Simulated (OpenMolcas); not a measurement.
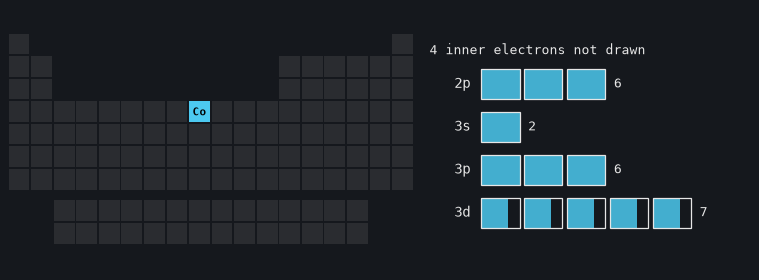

Left, the place of cobalt in the periodic table; right, the outer shells of the leading configuration of the lowest level: a box for each of the 2l + 1 orbitals, shaded by the share of the shell that is filled, with the electron count at the right.

# Multiconfigurational calculation: Co²⁺ (part 1 of 2)

Co²⁺, among 4 point charges of −2.5 e at 2.13 Å, square (D4h), whose field is part of the energies. Computed at this level: state-averaged CASSCF, active space 7 electrons in the shell 3d, basis ANO-RCC-VDZP, DKH2 scalar Hamiltonian, spin-orbit coupling by RASSI with atomic mean-field integrals (OpenMolcas).

### Summary

| quantity | value |
| --- | --- |
| outcome | converged |
| energy of the lowest spin-free term | −1396.04872 hartree |
| energy of the lowest spin-orbit level | −1396.05024 hartree |
| largest spread among components of a term | 0.0 cm⁻¹ |
| hardware | 1 CPU thread, shared host |
| wall time | 13 s |

### Remarks

Without dynamic correlation the splittings between terms come out too large, often by 20 to 50 %. Limits: point charges lack covalency, field too small at true ligand charges; small active space favours high spin, ground spin may be wrong.

### Input file
```
&GATEWAY
Coord
1

Co 0.0 0.0 0.0
Basis=ANO-RCC-VDZP
Group=XYZ
NoMove
AngMom=0.0 0.0 0.0
AMFI
XField
2 Angstrom 0
2.130000 0.000000 0.000000 -2.500000
0.000000 2.130000 0.000000 -2.500000
&SEWARD
&RASSCF
FileOrb=start.orb
Symmetry=1
Spin=4
nActEl=7 0 0
Inactive=3 6
Ras2=5 0
CIRoot=10 10 1
SDav=10
CIMx=300
Iter=120 100
PrWF=0.3
OrbListing=Nothing
MaxOrb=0
>>> COPY $Project.JobIph JOB001
&RASSCF
FileOrb=start.orb
Symmetry=1
Spin=2
nActEl=7 0 0
Inactive=3 6
Ras2=5 0
CIRoot=40 40 1
SDav=40
CIMx=300
Iter=120 100
PrWF=0.3
OrbListing=Nothing
MaxOrb=0
>>> COPY $Project.JobIph JOB002
&RASSI
NrOfJobIphs=2 10 40
1 2 3 4 5 6 7 8 9 10
1 2 3 4 5 6 7 8 9 10 11 12 13 14 15 16 17 18 19 20 21 22 23 24 25 26 27
28 29 30 31 32 33 34 35 36 37 38 39 40
IphNames
JOB001
JOB002
EJob
SpinOrbit
DIPRint=1.0
SOCoupling=1000.0
Subsets=2
Property=9
'ANGMOM' 1 'ANGMOM' 2 'ANGMOM' 3 'MLTPL  1' 1 'MLTPL  1' 2 'MLTPL  1' 3
'AMFI' 1 'AMFI' 2 'AMFI' 3
SOProperty=3
'ANGMOM' 1 'ANGMOM' 2 'ANGMOM' 3
```

The file start.orb holds starting orbitals from an earlier step. A driver script formed the levels outside the program, from RASSI's spin-orbit matrix and the active-space energies, averaged over the components of each term or state.

Run as:
```bash
OMP_NUM_THREADS=1 MOLCAS_MEM=1689 MOLCAS_PROJECT=a pymolcas a.inp > a.log  # once for each step of the input, in one work folder
```

### The program's output (extracts)
```
--- SEWARD ---
Basis set label: CO.ANO-RCC...5S4P2D1F.

      Electronic valence basis set:
      ------------------
      Associated Effective Charge  27.000000 au
      Associated Actual Charge     27.000000 au
      Nuclear Model: Point charge

      Shell  nPrim  nBasis  Cartesian Spherical Contaminant
         s      21       5        X
         p      15       4        X
         d      10       2                 X
         f       6       1                 X
                  Relativistic Douglas-Kroll-Hess integrals:
                    - DKH order of Hamiltonian: 2
                    - DKH order of Properties : 0
                  Atomic mean-field integrals
--- RASSCF ---
Wave function specifications:
      -----------------------------

      Number of closed shell electrons          18
      Number of electrons in active shells       7
      Max number of holes in RAS1 space          0
      Max nr of electrons in RAS3 space          0
      Number of inactive orbitals                9
      Number of active orbitals                  5
      Number of secondary orbitals              20
      Spin quantum number                      1.5
      State symmetry                             1
Orbital specifications:
      -----------------------

      Symmetry species                           1   2
                                                ag  au
      Frozen orbitals                            0   0
      Inactive orbitals                          3   6
      Active orbitals                            5   0
      RAS1 orbitals                              0   0
      RAS2 orbitals                              5   0
      RAS3 orbitals                              0   0
      Secondary orbitals                         7  13
      Deleted orbitals                           0   0
      Number of basis functions                 15  19
      Number of CSFs                            10
      Number of root(s) required                10
      Iter CI   SX   CI       RASSCF       Energy    max ROT     max BLB   max BLB  Level Ln srch  Step   QN
          iter iter root      energy       change     param      element    value   shift minimum  type update
 Nr of preliminary CI iterations:   1
      Total energies have been shifted. Add                -1000.00 au
        1   1    7    0  -395.89614863    0.00E+00  -9.14E-02    8  15 1  3.14E-01*  0.51   0.00    SX    NO
        2   1    8    0  -395.95632621   -6.02E-02* -4.76E-02    6  12 2  1.75E-01*  0.72   0.00    SX    NO
        3   1    7    0  -395.97334187   -1.70E-02*  2.38E-02    8  15 1  6.51E-02*  0.60   0.00    SX    NO
        4   1    7    0  -395.97827806   -4.94E-03* -2.06E-02    6  12 2  3.40E-02*  0.65   0.00    SX    NO
        5   1    7    0  -395.98015634   -1.88E-03*  1.61E-02    5  11 2 -1.91E-02*  0.62   0.98    QN   YES
        6   1    7    0  -395.98116651   -1.01E-03*  2.26E-02    5  11 2 -1.14E-02*  0.62   2.50    LS   YES
        7   1    6    0  -395.98176670   -6.00E-04*  1.53E-02    6  10 1  6.97E-03*  0.62   1.14    QN   YES
        8   1    6    0  -395.98198444   -2.18E-04*  1.55E-01*   6  10 1  6.78E-03*  0.62   2.50    QN   YES
        9   1    6    0  -395.98386476   -1.88E-03*  2.14E-01*   8  15 1  1.54E-02*  0.58   1.66    QN   YES
       10   1    7    0  -395.98422209   -3.57E-04*  7.25E-02    8  15 1  5.15E-02*  0.46   0.61    QN   YES
       11   1    6    0  -395.98565909   -1.44E-03*  2.99E-02    8  15 1  2.20E-02*  0.52   1.19    QN   YES
       12   1    6    0  -395.98627754   -6.18E-04*  2.67E-02    8  15 1  9.96E-03*  0.51   1.95    LS   YES
       13   1    6    0  -395.98646891   -1.91E-04*  5.78E-03    7  14 1 -1.08E-02*  0.50   1.06    QN   YES
       14   1    6    0  -395.98656459   -9.57E-05*  2.51E-03    7  14 1 -3.97E-03*  0.49   1.44    LS   YES
       15   1    6    0  -395.98657438   -9.79E-06* -7.17E-03    8  15 1 -1.11E-03*  0.49   1.01    QN   YES
       16   1    5    0  -395.98658237   -7.98E-06* -1.82E-03    8  15 1 -6.68E-04*  0.49   1.39    QN   YES
       17   1    5    0  -395.98658355   -1.18E-06*  6.51E-05    6  13 1  1.51E-04*  0.49   1.05    QN   YES
       18   1    4    0  -395.98658356   -1.47E-08*  2.97E-05    6  13 1  4.35E-05   0.49   1.29    QN   YES
       19   1    3    0  -395.98658356   -1.32E-09  -3.42E-06    6  13 1  2.49E-06   0.49   1.06    QN   YES
      Convergence after 19 iterations
       20   1    3    0  -395.98658356   -1.46E-11  -3.42E-06    6  12 2 -7.40E-07   0.49   1.06    QN   YES
      Natural orbitals and occupation numbers for root  1
      sym 1:   1.000000   1.922315   1.922315   1.077685   1.077685
      Natural orbitals and occupation numbers for root  2
      sym 1:   1.077685   1.000000   1.922315   1.922315   1.077685
      Natural orbitals and occupation numbers for root  3
      sym 1:   1.037245   1.962755   1.000000   1.962755   1.037245
::    RASSCF root number  1 Total energy:  -1396.04871618
::    RASSCF root number  2 Total energy:  -1396.04871618
::    RASSCF root number  3 Total energy:  -1396.03303385
::    RASSCF root number  4 Total energy:  -1396.02860774
::    RASSCF root number  5 Total energy:  -1396.01218854
::    RASSCF root number  6 Total energy:  -1395.98721464
::    RASSCF root number  7 Total energy:  -1395.98721464
::    RASSCF root number  8 Total energy:  -1395.93524872
::    RASSCF root number  9 Total energy:  -1395.93524872
::    RASSCF root number 10 Total energy:  -1395.84964641
--- RASSCF ---
Wave function specifications:
      -----------------------------

      Number of closed shell electrons          18
      Number of electrons in active shells       7
      Max number of holes in RAS1 space          0
      Max nr of electrons in RAS3 space          0
      Number of inactive orbitals                9
      Number of active orbitals                  5
      Number of secondary orbitals              20
      Spin quantum number                      0.5
      State symmetry                             1
Orbital specifications:
      -----------------------

      Symmetry species                           1   2
                                                ag  au
      Frozen orbitals                            0   0
      Inactive orbitals                          3   6
      Active orbitals                            5   0
      RAS1 orbitals                              0   0
      RAS2 orbitals                              5   0
      RAS3 orbitals                              0   0
      Secondary orbitals                         7  13
      Deleted orbitals                           0   0
      Number of basis functions                 15  19
      Number of CSFs                            40
      Number of root(s) required                40
      Iter CI   SX   CI       RASSCF       Energy    max ROT     max BLB   max BLB  Level Ln srch  Step   QN
          iter iter root      energy       change     param      element    value   shift minimum  type update
 Nr of preliminary CI iterations:   1
      Total energies have been shifted. Add                -1000.00 au
        1   1    7    0  -395.86755457    0.00E+00  -5.80E-03    7  14 1 -1.66E-02*  0.45   0.00    SX    NO
        2   1    7    0  -395.86786823   -3.14E-04*  3.87E-03    5  11 2 -1.47E-02*  0.44   0.00    SX    NO
        3   1    7    0  -395.86793360   -6.54E-05* -2.23E-03    4  12 2  7.19E-03*  0.45   0.00    SX    NO
        4   1    7    0  -395.86796013   -2.65E-05*  2.27E-03    4  12 2 -5.77E-03*  0.44   0.00    SX    NO
        5   1    6    0  -395.86797272   -1.26E-05*  9.25E-04    5  11 2  4.09E-03*  0.45   0.59    LS   YES
        6   1    6    0  -395.86798431   -1.16E-05*  3.74E-04    7  14 1 -3.55E-04*  0.44   1.00    QN   YES
        7   1    6    0  -395.86798508   -7.70E-07*  5.60E-04    6  10 1 -2.48E-04*  0.44   2.50    LS   YES
        8   1    6    0  -395.86798572   -6.41E-07* -6.70E-04    6  10 1 -1.83E-04*  0.44   1.54    QN   YES
        9   1    5    0  -395.86798605   -3.27E-07* -6.46E-04    6  13 1 -1.40E-04*  0.44   1.67    QN   YES
       10   1    5    0  -395.86798624   -1.88E-07* -3.43E-04    6   9 1 -1.13E-04*  0.44   1.50    QN   YES
       11   1    5    0  -395.86798631   -7.10E-08*  1.23E-04    6   9 1 -7.26E-05   0.45   1.42    QN   YES
       12   1    5    0  -395.86798633   -1.78E-08* -3.25E-05    6   9 1 -2.25E-05   0.45   1.26    QN   YES
       13   1    4    0  -395.86798633   -2.05E-09   7.67E-06    6  13 1  8.35E-06   0.45   1.18    QN   YES
      Convergence after 13 iterations
       14   1    4    0  -395.86798633   -1.15E-10   7.67E-06    6  13 1  1.67E-06   0.45   1.18    QN   YES
      Natural orbitals and occupation numbers for root  1
      sym 1:   0.472266   1.266200   1.723211   1.546019   1.992304
      Natural orbitals and occupation numbers for root  2
      sym 1:   0.472266   1.723211   1.266200   1.546019   1.992304
      Natural orbitals and occupation numbers for root  3
      sym 1:   0.462194   1.639825   1.639825   1.329291   1.928866
::    RASSCF root number  1 Total energy:  -1395.97054929
::    RASSCF root number  2 Total energy:  -1395.97054928
::    RASSCF root number  3 Total energy:  -1395.96123193
::    RASSCF root number  4 Total energy:  -1395.95967826
::    RASSCF root number  5 Total energy:  -1395.95967826
::    RASSCF root number  6 Total energy:  -1395.95846092
::    RASSCF root number  7 Total energy:  -1395.95207280
::    RASSCF root number  8 Total energy:  -1395.95149630
::    RASSCF root number  9 Total energy:  -1395.94335946
::    RASSCF root number 10 Total energy:  -1395.94335946
::    RASSCF root number 11 Total energy:  -1395.93343671
::    RASSCF root number 12 Total energy:  -1395.93217141
::    RASSCF root number 13 Total energy:  -1395.93217140
::    RASSCF root number 14 Total energy:  -1395.92912699
::    RASSCF root number 15 Total energy:  -1395.91847093
::    RASSCF root number 16 Total energy:  -1395.91345470
::    RASSCF root number 17 Total energy:  -1395.90808647
::    RASSCF root number 18 Total energy:  -1395.90545047
::    RASSCF root number 19 Total energy:  -1395.89967969
::    RASSCF root number 20 Total energy:  -1395.89967968
::    RASSCF root number 21 Total energy:  -1395.89946142
::    RASSCF root number 22 Total energy:  -1395.88673415
::    RASSCF root number 23 Total energy:  -1395.87984623
::    RASSCF root number 24 Total energy:  -1395.87984620
::    RASSCF root number 25 Total energy:  -1395.86990808
::    RASSCF root number 26 Total energy:  -1395.86990807
::    RASSCF root number 27 Total energy:  -1395.86344565
::    RASSCF root number 28 Total energy:  -1395.84910284
::    RASSCF root number 29 Total energy:  -1395.82609491
::    RASSCF root number 30 Total energy:  -1395.82609490
```

(Continued in part 2.)
